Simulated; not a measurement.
## Electronic structure of C in real space

Input file:

```
crystal:
  lattice:
    - [2.46999999998, 0.0, 0.0]
    - [-1.23499999999, 2.13908274733, 0.0]
    - [0.0, 0.0, 6.79]
  atoms:
    - { symbol: C, position: [0.0, 0.0, 0.0] }
    - { symbol: C, position: [0.0, 0.0, 0.5] }
    - { symbol: C, position: [0.333333333333, 0.666666666667, 0.005] }
    - { symbol: C, position: [0.666666666667, 0.333333333333, 0.505] }
kpoints:
  mp_grid: { grid: [16, 16, 6] }
scf:
  occupations: { method: fermi_dirac, width: 0.1 }
hamiltonian:
  xc: r2scan
  pseudopotentials: { kind: paw }
relax:
  f_tol: 0.002
  max_steps: 80
  cell: {}
output:
  forces: true
  stress: true
  write_density: true
  write_potential: true
  elf: true
  volumetric_format: npy
```

Run with:

```sh
dft run input.yaml --threads 1 --pin off --max-ram 3072MiB --backend cpu --events-out ev --progress --plain --runs-dir out
```

Below, planes, directions and counts refer to the conventional cell (a = 2.46 Å, b = 2.46 Å, c = 7.07 Å, α = 90.00°, β = 90.00°, γ = 120.00°).

The fields are those of the run's last geometry, not of the input's.

Space group P6₃/mmc.

The calculation used DFT, r2SCAN, PAW with the program's default frozen-core files, scalar-relativistic; relaxation of cell and atoms.

The density is the valence pseudo-density of a PAW calculation; it isn't the true density close to the nuclei.

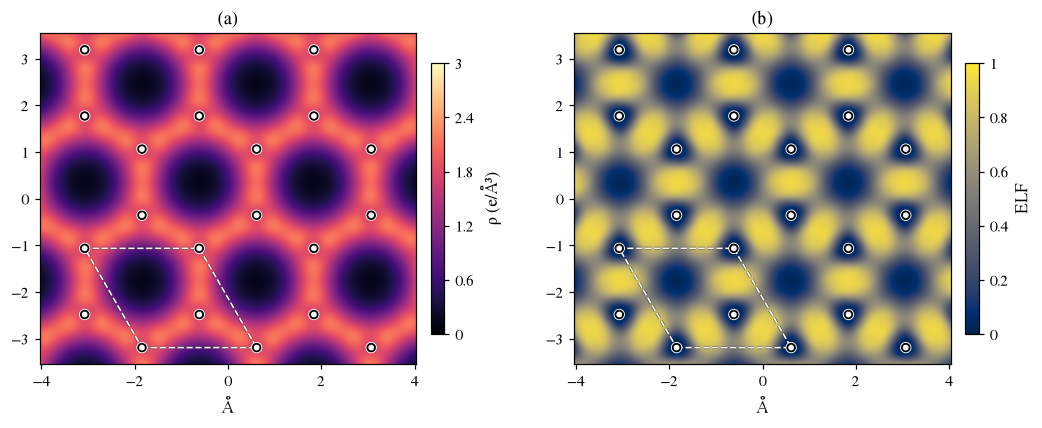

Figure 1. (a) valence pseudo-density; (b) ELF on the (001) plane of the conventional cell. Circles mark the nuclei in the plane (C).

Read the bonding off the picture.

Answer. Atoms in the plane: C. C–C (1.42 Å): ρ at the midpoint is about 2.1 e/Å³; the ELF peaks at about 0.95 between the atoms: localised, covalent bonding. Between the atoms the lowest density in this plane is 0.15 e/Å³.

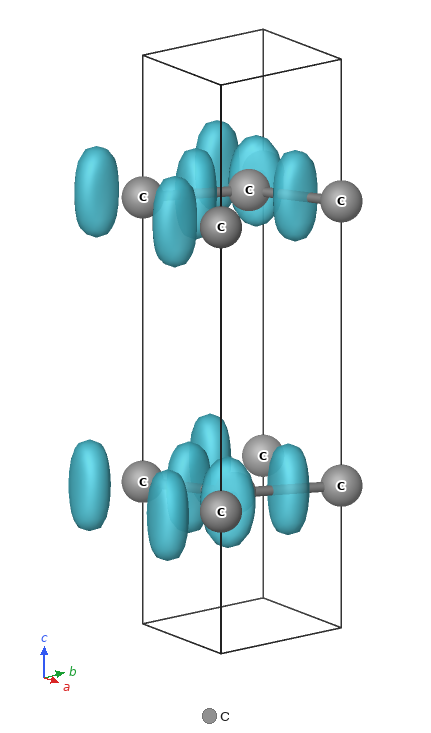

Figure 2. Isosurface of the ELF at 0.85 (cyan), seen slightly off an axis. Only the valence region is drawn (cores and ρ < 0.01 e/Å³ removed). Sticks mark near contacts.

What do the ELF domains correspond to?

Answer. The ELF exceeds this value in six regions between bonded C–C atoms (shared pairs), counted in one cell of 4 atoms. Any copies at cell faces, edges or corners count once.

Cost: a run of the r2SCAN relaxation behind this (4 atoms in its input) needed 32 s (wall time) on one thread of Intel Xeon 6975P-C (Granite Rapids), with a peak memory of 0.51 GiB. The host was shared, and the program was a development build.
